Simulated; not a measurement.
## Molecular dynamics, with input and output: C3H2F2S

- system: C3H2F2S, SMILES FC1=CC(F)S1
- method: RKS revPBE-d3bjatm/6-31G*

The geometry comes from this level: PBE0-D4/def2-TZVP. Figures and captions count atoms from 1; the log counts them from 0 in places.

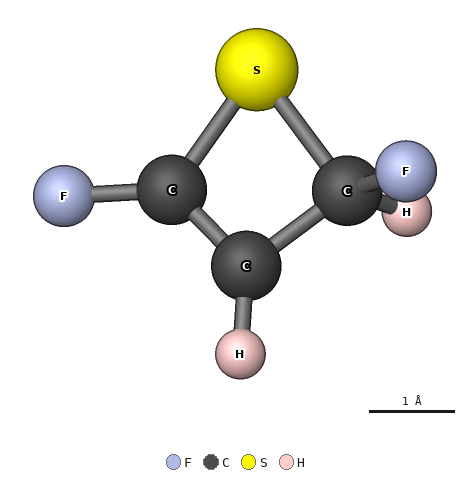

Fig. 1: The input geometry (ball-and-stick view, seen at a tilt). Bond lengths as drawn: C–C 1.33 to 1.49 Å, C–F 1.31 to 1.36 Å, C–H 1.08 to 1.09 Å and C–S 1.76 to 1.87 Å.

Key numbers:

- outcome: finished
- mean temperature over the second half: 536 K
- trajectory: 20 steps, 40 fs
- ensemble: nvt_nose_hoover
- temperature in the input: 1000 K
- time step: 2 fs
- potential energy (last step): −19405.4916 eV
- mean-field energy (last step): −19405.0283 eV
- dispersion energy (last step): −0.4633 eV
- SCF solution under orbital rotations (last step): stable
- largest force (length of the vector) (last step): 3.934 eV/Å
- dipole moment (last step): 1.75 D
- hardware: 4 threads of Intel Xeon, 163 GiB of memory available, shared host
- wall time: 11 s (CPU time 37 s)
- peak memory: 0.19 GiB

Notes:

So short a trajectory is not equilibrated. The mean temperature stays far from the 1000 K of the thermostat over the second half: the run isn't equilibrated.

The input:
```yaml
crystal:
  periodic: [false, false, false]
  atoms:
    - {symbol: F, position_ang: [0.630725, -0.695711, 2.275063]}
    - {symbol: C, position_ang: [0.235387, -0.226190, 1.122006]}
    - {symbol: C, position_ang: [0.624341, -0.464549, -0.127103]}
    - {symbol: C, position_ang: [-0.442538, 0.355340, -0.776507]}
    - {symbol: F, position_ang: [-0.021799, 1.382118, -1.557050]}
    - {symbol: S, position_ang: [-1.108280, 0.882562, 0.887375]}
    - {symbol: H, position_ang: [1.387044, -1.090273, -0.564283]}
    - {symbol: H, position_ang: [-1.212780, -0.200498, -1.315200]}
basis:
  gaussian: {orbitals: "6-31G*"}
hamiltonian: {xc: {name: revPBE}, dispersion: d3bjatm}
md: {timestep: 2 fs, n_steps: 20, ensemble: nvt_nose_hoover, temperature: 1000, initial_velocities: maxwell_boltzmann, seed: 88}
```

Launched with:
```bash
dft run in.yaml --threads 4 --pin off --events-out ev --progress --plain --max-ram 10444MiB
```

Output:
```
Functional definition: revPBE
  name "revPBE"
  cite "Zhang & Yang, Phys. Rev. Lett. 80, 890 (1998) doi:10.1103/PhysRevLett.80.890"
  cite "Perdew, Burke & Ernzerhof, Phys. Rev. Lett. 77, 3865 (1996) doi:10.1103/PhysRevLett.77.3865"
  parameter kappa = 1.245
  parameter beta = 0.06672455060314922
  exchange = pbe_x(kappa = kappa, mu = beta*pi^2/3)
  correlation = pbe_c(beta = beta)
1039 factors; their error is unknown
mean field evaluation 1: about -19400.3832 eV, gradient 4.8e1 eV
mean field evaluation 2: about -19387.4706 eV, gradient 8.0e1 eV
mean field evaluation 4: about -19405.4757 eV, gradient 6.0e0 eV
mean field evaluation 8: about -19405.5611 eV, gradient 2.5e-1 eV
mean field evaluation 16: about -19405.4656 eV, gradient 6.1e-4 eV
mean field -19405.46555611 eV, -713.1377056899 hartree, gradient 2.7e-5 eV, S^2 0.000000; 0 other end points of the search recorded, 0 dependent functions left out
the calculation of the forces begins
reference -19405.46558265 eV, -713.1377066652 hartree; 27, 27 occupied and 71, 71 virtual orbitals, 1039 factors
md step     0: t =     0.00 fs  T =  1000.0 K  F+E_penalty+E_count = -19405.93133440 eV  E_kin = 0.775560 eV  conserved = -19405.15577441 eV  (30 SCF iters)
these checks for a lower state are left out or cut short: starts, cluster_reference, orbital_swaps, neighbouring_geometries, increment
1039 factors; their error is unknown
mean field -19405.20177380 eV, -713.1280118690 hartree, gradient 2.2e-5 eV, S^2 0.000000; 0 other end points of the search recorded, 0 dependent functions left out
[... from here on the field's lines of each further geometry are left out, up to the last ...]
md step     1: t =     2.00 fs  T =   743.8 K  F+E_penalty+E_count = -19405.66842658 eV  E_kin = 0.576837 eV  conserved = -19405.09160416 eV  (30 SCF iters, 5 dispersion substeps)
md step     2: t =     4.00 fs  T =   527.6 K  F+E_penalty+E_count = -19405.50666487 eV  E_kin = 0.409207 eV  conserved = -19405.09757874 eV  (30 SCF iters, 5 dispersion substeps)
md step     3: t =     6.00 fs  T =   509.2 K  F+E_penalty+E_count = -19405.50819153 eV  E_kin = 0.394923 eV  conserved = -19405.11362392 eV  (31 SCF iters, 5 dispersion substeps)
md step     4: t =     8.00 fs  T =   409.6 K  F+E_penalty+E_count = -19405.40917567 eV  E_kin = 0.317647 eV  conserved = -19405.09223093 eV  (32 SCF iters, 5 dispersion substeps)
md step     5: t =    10.00 fs  T =   574.6 K  F+E_penalty+E_count = -19405.59221665 eV  E_kin = 0.445661 eV  conserved = -19405.14781160 eV  (32 SCF iters, 5 dispersion substeps)
md step     6: t =    12.00 fs  T =   638.2 K  F+E_penalty+E_count = -19405.61077825 eV  E_kin = 0.494960 eV  conserved = -19405.11791811 eV  (33 SCF iters, 5 dispersion substeps)
md step     7: t =    14.00 fs  T =   500.8 K  F+E_penalty+E_count = -19405.49482623 eV  E_kin = 0.388386 eV  conserved = -19405.10946397 eV  (33 SCF iters, 5 dispersion substeps)
md step     8: t =    16.00 fs  T =   488.2 K  F+E_penalty+E_count = -19405.48300778 eV  E_kin = 0.378634 eV  conserved = -19405.10835380 eV  (32 SCF iters, 5 dispersion substeps)
md step     9: t =    18.00 fs  T =   449.8 K  F+E_penalty+E_count = -19405.49579879 eV  E_kin = 0.348873 eV  conserved = -19405.15196469 eV  (33 SCF iters, 5 dispersion substeps)
md step    10: t =    20.00 fs  T =   269.8 K  F+E_penalty+E_count = -19405.26619374 eV  E_kin = 0.209261 eV  conserved = -19405.06290678 eV  (33 SCF iters, 5 dispersion substeps)
md step    11: t =    22.00 fs  T =   437.9 K  F+E_penalty+E_count = -19405.44280308 eV  E_kin = 0.339601 eV  conserved = -19405.11026705 eV  (32 SCF iters, 5 dispersion substeps)
md step    12: t =    24.00 fs  T =   387.3 K  F+E_penalty+E_count = -19405.37426580 eV  E_kin = 0.300367 eV  conserved = -19405.08238052 eV  (33 SCF iters, 5 dispersion substeps)
md step    13: t =    26.00 fs  T =   506.9 K  F+E_penalty+E_count = -19405.45934959 eV  E_kin = 0.393152 eV  conserved = -19405.07639384 eV  (32 SCF iters, 5 dispersion substeps)
md step    14: t =    28.00 fs  T =   776.9 K  F+E_penalty+E_count = -19405.72750231 eV  E_kin = 0.602536 eV  conserved = -19405.13782547 eV  (33 SCF iters, 5 dispersion substeps)
md step    15: t =    30.00 fs  T =   630.0 K  F+E_penalty+E_count = -19405.51141453 eV  E_kin = 0.488610 eV  conserved = -19405.03870550 eV  (32 SCF iters, 5 dispersion substeps)
md step    16: t =    32.00 fs  T =   687.6 K  F+E_penalty+E_count = -19405.63579237 eV  E_kin = 0.533264 eV  conserved = -19405.12143994 eV  (33 SCF iters, 5 dispersion substeps)
md step    17: t =    34.00 fs  T =   503.1 K  F+E_penalty+E_count = -19405.44979349 eV  E_kin = 0.390151 eV  conserved = -19405.08140934 eV  (31 SCF iters, 5 dispersion substeps)
md step    18: t =    36.00 fs  T =   430.5 K  F+E_penalty+E_count = -19405.37572475 eV  E_kin = 0.333849 eV  conserved = -19405.06603757 eV  (52 SCF iters, 5 dispersion substeps)
md step    19: t =    38.00 fs  T =   684.7 K  F+E_penalty+E_count = -19405.62384431 eV  E_kin = 0.530994 eV  conserved = -19405.12008581 eV  (32 SCF iters, 5 dispersion substeps)
the calculation of the forces begins
reference -19405.02829561 eV, -713.1216366631 hartree; 27, 27 occupied and 71, 71 virtual orbitals, 1039 factors
1039 factors; their error is unknown
mean field evaluation 192: about -19405.0283 eV, gradient 3.8e-3 eV
mean field -19405.02826920 eV, -713.1216356924 hartree, gradient 2.6e-5 eV, S^2 0.000000; 1 other end points of the search recorded, 0 dependent functions left out
the calculation of the forces begins
reference -19405.02829561 eV, -713.1216366631 hartree; 27, 27 occupied and 71, 71 virtual orbitals, 1039 factors
md step    20: t =    40.00 fs  T =   585.9 K  F+E_penalty+E_count = -19405.49152619 eV  E_kin = 0.454385 eV  conserved = -19405.06803085 eV  (52 SCF iters, 5 dispersion substeps)
```

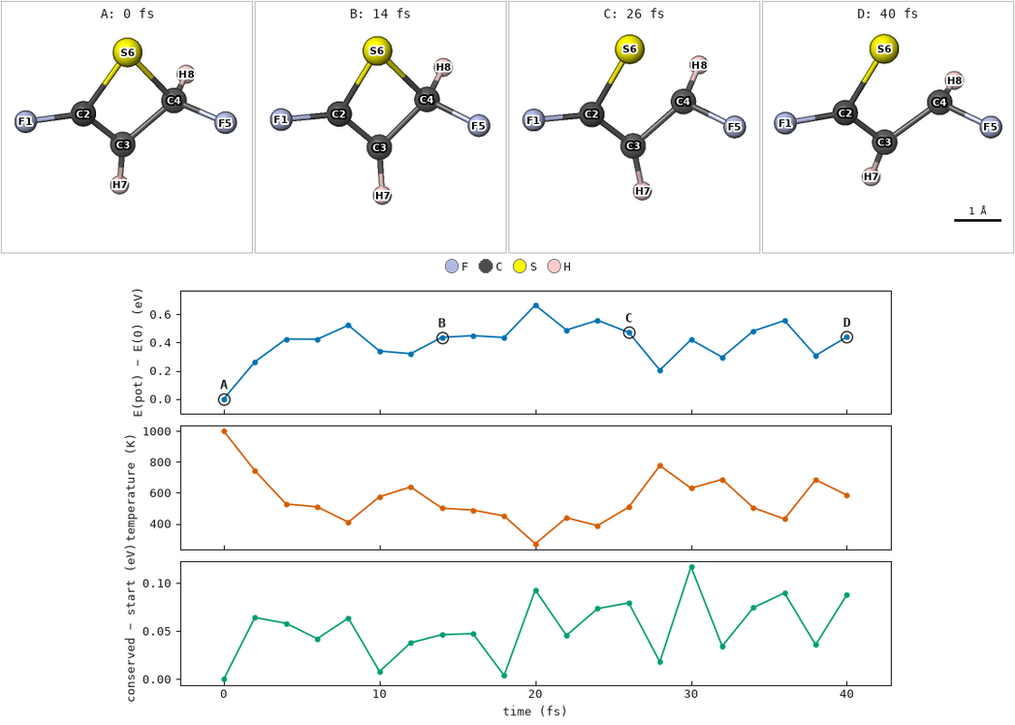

Fig. 2: Frames of the molecular dynamics (ball-and-stick, seen at a tilt) above the curves, on which the letters mark them. The trajectory kept here has 21 frames over 40 fs. The temperature starts at 1000 K, ranges from 270 to 1000 K and averages 536 K over the second half. The potential energy ends 0.440 eV above its first value. The conserved quantity stays within 0.12 eV. After an unweighted best fit of the last frame on the first, the root-mean-square displacement is 0.13 Å.

```
Total energy: -19405.49155261 eV, -713.1386610438 hartree
Atom 0 at     0.673616    -0.694375     2.304402 Å, force    -0.419323     0.284171    -1.044976 eV/Å
Atom 1 at     0.216310    -0.204791     1.116709 Å, force     0.153067    -0.321495     1.353431 eV/Å
Atom 2 at     0.574401    -0.468293    -0.144263 Å, force     0.099488     0.446039     0.403279 eV/Å
Atom 3 at    -0.415832     0.389675    -0.884278 Å, force     2.304655     0.925658     2.507593 eV/Å
Atom 4 at     0.057952     1.390813    -1.678116 Å, force     0.261868     0.494511     0.455394 eV/Å
Atom 5 at    -1.163936     0.859179     0.989591 Å, force    -0.393488     0.869231    -0.997219 eV/Å
Atom 6 at     1.227080    -1.258197    -0.391209 Å, force     1.044603    -0.790055    -1.086761 eV/Å
Atom 7 at    -1.089978    -0.097435    -1.458711 Å, force    -3.050869    -1.908060    -1.590740 eV/Å
Dipole moment:    -0.013108    -0.279287    -0.232380 e Å
```

Trajectory as extended XYZ (Å, eV, eV/Å), 12 of the 21 frames kept, from step=0 to step=20:
```
8
Properties=species:S:1:pos:R:3:forces:R:3 step=0 time_fs=0.0 energy=-19405.93133 temperature=1000.0
F     0.6307   -0.6957    2.2751    0.3363  -0.4027   1.0868
C     0.2354   -0.2262    1.1220   -0.0713   0.0976   0.1995
C     0.6243   -0.4645   -0.1271    0.5319  -0.3765  -0.8079
C    -0.4425    0.3553   -0.7765   -0.0171  -0.3218  -0.2402
F    -0.0218    1.3821   -1.5571    0.2627   0.6928  -0.5404
S    -1.1083    0.8826    0.8874   -0.9980   0.7706   0.6434
H     1.3870   -1.0903   -0.5643    0.2652  -0.2234  -0.1743
H    -1.2128   -0.2005   -1.3152   -0.3096  -0.2365  -0.1669
8
Properties=species:S:1:pos:R:3:forces:R:3 step=2 time_fs=4.0 energy=-19405.50667 temperature=527.6
F     0.6101   -0.6729    2.2598    0.6483  -0.7271   1.2068
C     0.2411   -0.2405    1.0866   -0.8627   0.7045   1.3098
C     0.6177   -0.4619   -0.1514    1.4749  -0.5073  -0.8896
C    -0.4444    0.3985   -0.7813   -1.8950  -4.3257  -0.0475
F    -0.0061    1.3530   -1.5484    0.3853   2.1016  -1.7990
S    -1.1069    0.8762    0.9117   -0.9349   0.7692   0.2316
H     1.5167   -0.9851   -0.4749   -0.1916  -0.0872  -0.5885
H    -1.2587   -0.3599   -1.2845    1.3758   2.0719   0.5766
8
Properties=species:S:1:pos:R:3:forces:R:3 step=4 time_fs=8.0 energy=-19405.40918 temperature=409.6
F     0.5946   -0.6558    2.2542    0.8118  -0.7955   1.1286
C     0.2367   -0.2464    1.0663   -0.5650   0.4911   0.7712
C     0.6283   -0.4642   -0.1848    2.0606  -0.6920   0.2334
C    -0.4663    0.3919   -0.7859    2.6461  -0.5454   2.2191
F     0.0125    1.3401   -1.5536    0.0851   2.0661  -1.7169
S    -1.1101    0.8735    0.9372   -0.7861   0.5807  -0.2039
H     1.6266   -0.9077   -0.4807   -1.3865   0.3567  -0.3491
H    -1.1414   -0.2510   -1.1915   -2.8659  -1.4618  -2.0824
8
Properties=species:S:1:pos:R:3:forces:R:3 step=5 time_fs=10.0 energy=-19405.59222 temperature=574.6
F     0.5893   -0.6497    2.2550    0.8180  -0.7543   0.9945
C     0.2313   -0.2467    1.0608   -0.1093   0.2080   0.2061
C     0.6447   -0.4693   -0.2020   -0.5807   0.3871   1.6234
C    -0.4699    0.3808   -0.7799    2.1347  -0.5743   0.9583
F     0.0223    1.3402   -1.5617   -0.1779   1.5349  -1.1218
S    -1.1131    0.8732    0.9497   -0.6544   0.4174  -0.4539
H     1.5982   -0.8445   -0.5016    0.4285  -0.4697  -0.8701
H    -1.1891   -0.2279   -1.2298   -1.8589  -0.7492  -1.3364
8
Properties=species:S:1:pos:R:3:forces:R:3 step=7 time_fs=14.0 energy=-19405.49483 temperature=500.8
F     0.5835   -0.6419    2.2620    0.7195  -0.5838   0.4279
C     0.2211   -0.2462    1.0512    0.6741  -0.2494   0.4003
C     0.6662   -0.4741   -0.2186   -0.6509   0.2594   1.2444
C    -0.4648    0.3501   -0.7669   -1.2804  -0.7268  -2.8580
F     0.0404    1.3485   -1.5834   -0.5704   0.2697   0.1600
S    -1.1214    0.8740    0.9728   -0.3607   0.0705  -0.9207
H     1.6294   -0.7866   -0.6515   -0.6275  -0.1630   0.0442
H    -1.3841   -0.1982   -1.3805    2.0962   1.1234   1.5020
8
Properties=species:S:1:pos:R:3:forces:R:3 step=9 time_fs=18.0 energy=-19405.49580 temperature=449.8
F     0.5837   -0.6389    2.2725    0.6550  -0.4434  -0.0787
C     0.2188   -0.2485    1.0469    0.7835  -0.2700   0.8744
C     0.6769   -0.4744   -0.2192   -0.5577   0.0831  -0.0750
C    -0.4723    0.3116   -0.7867    1.9563   2.5486  -0.7503
F     0.0541    1.3594   -1.6043   -0.6068  -0.3895   0.6729
S    -1.1314    0.8752    0.9916   -0.0379  -0.2487  -1.1621
H     1.6015   -0.7678   -0.8023   -1.1322  -0.0590   1.0422
H    -1.3102   -0.0266   -1.3381   -1.0601  -1.2212  -0.5234
8
Properties=species:S:1:pos:R:3:forces:R:3 step=11 time_fs=22.0 energy=-19405.44280 temperature=437.9
F     0.5891   -0.6396    2.2826    0.6669  -0.4703  -0.2825
C     0.2262   -0.2539    1.0531    0.2759   0.1188   0.7689
C     0.6762   -0.4722   -0.2171   -3.0975   0.9401   1.1148
C    -0.4558    0.3035   -0.8165   -0.2799   2.3120  -1.1418
F     0.0630    1.3672   -1.6200   -0.6227  -0.7502   0.7594
S    -1.1416    0.8752    1.0049    0.3853  -0.4772  -1.2688
H     1.4549   -0.7765   -0.8359    1.7522  -1.1117  -0.4647
H    -1.3857   -0.0182   -1.3657    0.9198  -0.5615   0.5146
8
Properties=species:S:1:pos:R:3:forces:R:3 step=13 time_fs=26.0 energy=-19405.45935 temperature=506.9
F     0.6001   -0.6441    2.2906    0.6984  -0.5816  -0.2061
C     0.2369   -0.2577    1.0696   -0.5099   0.6180   0.5735
C     0.6448   -0.4618   -0.2073    0.6657  -0.7656  -1.3465
C    -0.4340    0.3270   -0.8550   -2.1300   0.7173  -0.7721
F     0.0667    1.3693   -1.6298   -0.6097  -0.5740   0.3997
S    -1.1501    0.8730    1.0121    0.5637  -0.4242  -1.2988
H     1.4747   -0.9113   -0.8671   -1.0429   0.3404   1.6249
H    -1.4260   -0.1254   -1.3840    2.3647   0.6697   1.0254
8
Properties=species:S:1:pos:R:3:forces:R:3 step=15 time_fs=30.0 energy=-19405.51142 temperature=630.0
F     0.6167   -0.6533    2.2971    0.6141  -0.6244  -0.0108
C     0.2416   -0.2540    1.0920   -0.7085   0.7900  -0.9370
C     0.6171   -0.4585   -0.2096   -0.5422   0.3289   1.4500
C    -0.4326    0.3618   -0.8998    3.4577   1.6525   3.8379
F     0.0656    1.3672   -1.6368   -0.3854   0.4358  -0.5293
S    -1.1559    0.8688    1.0131    0.4589  -0.1773  -1.2612
H     1.3847   -1.0198   -0.6936    0.7071  -0.5226  -0.2200
H    -1.1836   -0.1675   -1.2862   -3.6016  -1.8830  -2.3296
8
Properties=species:S:1:pos:R:3:forces:R:3 step=16 time_fs=32.0 energy=-19405.63579 temperature=687.6
F     0.6270   -0.6599    2.3002    0.4677  -0.5752  -0.1190
C     0.2406   -0.2483    1.0999   -0.7391   0.8126  -1.0843
C     0.6023   -0.4569   -0.2068   -0.3944   0.5446   2.2037
C    -0.4208    0.3856   -0.9080   -0.1667  -1.7905   2.5822
F     0.0638    1.3669   -1.6414   -0.0950   1.0832  -0.9537
S    -1.1580    0.8662    1.0113    0.3782   0.0225  -1.2559
H     1.3530   -1.0880   -0.5940    1.0137  -0.7325  -0.7421
H    -1.1989   -0.2603   -1.3329   -0.4645   0.6353  -0.6310
8
Properties=species:S:1:pos:R:3:forces:R:3 step=18 time_fs=36.0 energy=-19405.37573 temperature=430.5
F     0.6502   -0.6762    2.3052    0.0195  -0.2100  -0.7352
C     0.2316   -0.2294    1.1071   -0.5164   0.4645   0.2117
C     0.5751   -0.4531   -0.1820    2.4305  -1.7985   0.9304
C    -0.4053    0.4095   -0.9029   -2.4228  -3.8158   0.8850
F     0.0600    1.3736   -1.6567    0.2414   1.3514  -0.8072
S    -1.1610    0.8615    1.0033    0.0290   0.4967  -1.1592
H     1.3497   -1.2565   -0.4640   -1.0751   1.4022  -0.2949
H    -1.2180   -0.3157   -1.4531    1.2940   2.1094   0.9693
8
Properties=species:S:1:pos:R:3:forces:R:3 step=20 time_fs=40.0 energy=-19405.49153 temperature=585.9
F     0.6736   -0.6944    2.3044   -0.4193   0.2842  -1.0450
C     0.2163   -0.2048    1.1167    0.1531  -0.3215   1.3534
C     0.5744   -0.4683   -0.1443    0.0995   0.4460   0.4033
C    -0.4158    0.3897   -0.8843    2.3047   0.9257   2.5076
F     0.0580    1.3908   -1.6781    0.2619   0.4945   0.4554
S    -1.1639    0.8592    0.9896   -0.3935   0.8692  -0.9972
H     1.2271   -1.2582   -0.3912    1.0446  -0.7901  -1.0868
H    -1.0900   -0.0974   -1.4587   -3.0509  -1.9081  -1.5907
```

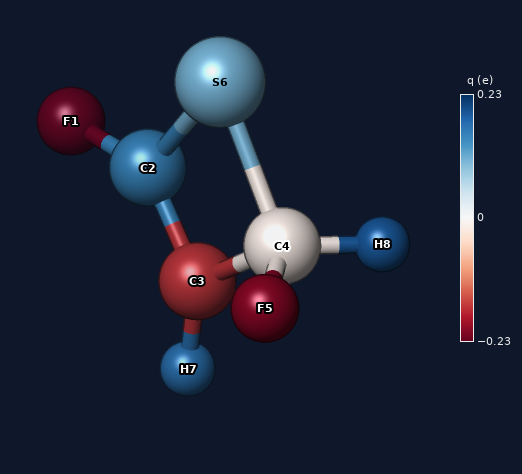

Fig. 3: Mulliken charges, as the colour of each atom (ball-and-stick view, seen at a tilt; atoms are numbered from 1 in the order of the input). By element: F −0.22 to −0.21, C −0.16 to +0.15, S +0.11 and H +0.17 to +0.20 e.
